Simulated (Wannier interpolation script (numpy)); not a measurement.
# The intrinsic spin Hall effect of Rh

Rh (space group P6₃/mmc, No. 194), with a = 2.731 Å and c = 4.428 Å. Bands with spin–orbit coupling from PBE in Quantum ESPRESSO were turned into Wannier functions on 6 × 6 × 3 k-points and interpolated to 78 × 78 × 39 for the sum, with Fermi occupations at 100 K. The component σ^z_xy gives the flow along x of spin along z when the field points along y; the unit is (ħ/e) S/cm, and numbers given in ħ/2e are twice as large. Here x lies along a and z along c.

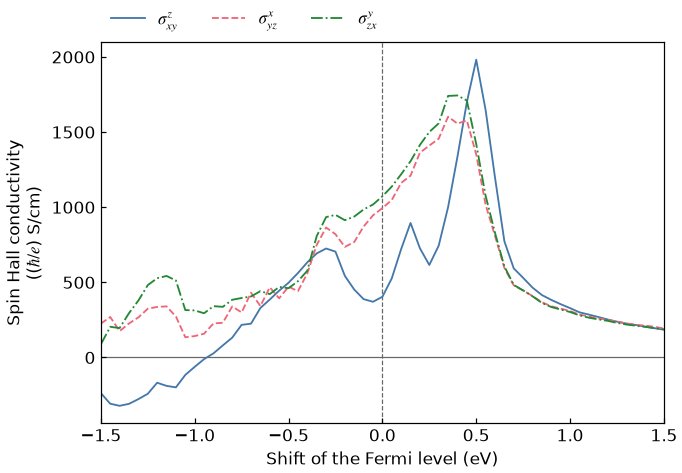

At the Fermi level the component σ^z_xy is 404 (ħ/e) S/cm. It is sensitive to the filling: within 0.1 eV to either side it ranges from 370 to 721 (ħ/e) S/cm. σ^z_xy changes sign at about −0.95 eV. σ^z_xy lies farthest from zero at +0.50 eV, with 1980 (ħ/e) S/cm. The unnamed code, with its own potentials, gives 360 (ħ/e) S/cm for the same cell (σ^z_xy), so the digits say more than the method can. Small kinks in the curve can come from the finite mesh. The other components shown are σ^x_yz = 994 and σ^y_zx = 1070 (ħ/e) S/cm at the Fermi level, so the response depends on how spin and current lie to the crystal axes. Across the transition series the intrinsic value tends to be negative up to about half filling of the d shell and positive beyond. Rh, with 9 valence electrons, follows that rule. Moving along the axis means filling or emptying the same bands, so it only hints at what an alloy would do. Only the intrinsic part is computed, which comes from the bands of the perfect crystal; scattering at impurities adds to it in experiment. Rh normally takes another structure (Fm3̄m).

The underlying crystal structure is not the ambient form of Rh, or its cell was measured under non-ambient conditions.

Wall times in the study that this comes from, which may hold more runs than are used here (PBE, spin-orbit, Rh, 2 atoms, cutoff 1020.4 eV), on shared hosts:

| program | run | k-mesh | hardware | wall time |
| --- | --- | --- | --- | --- |
| Quantum ESPRESSO's pw.x | SCF | 9×9×5 | 2 MPI ranks of Arm Neoverse V2 | 50 s |
| Quantum ESPRESSO's pw.x | states at fixed density | 6×6×3 | 2 MPI ranks of Arm Neoverse V2 | 4.2 min |
| Wannier interpolation script | sums over meshes up to 78×78×39 | 6×6×3 | 2 threads of Arm Neoverse V2 | 45 s |

Each time is that of one step. Some steps read the files of earlier runs, which need not all be listed here.
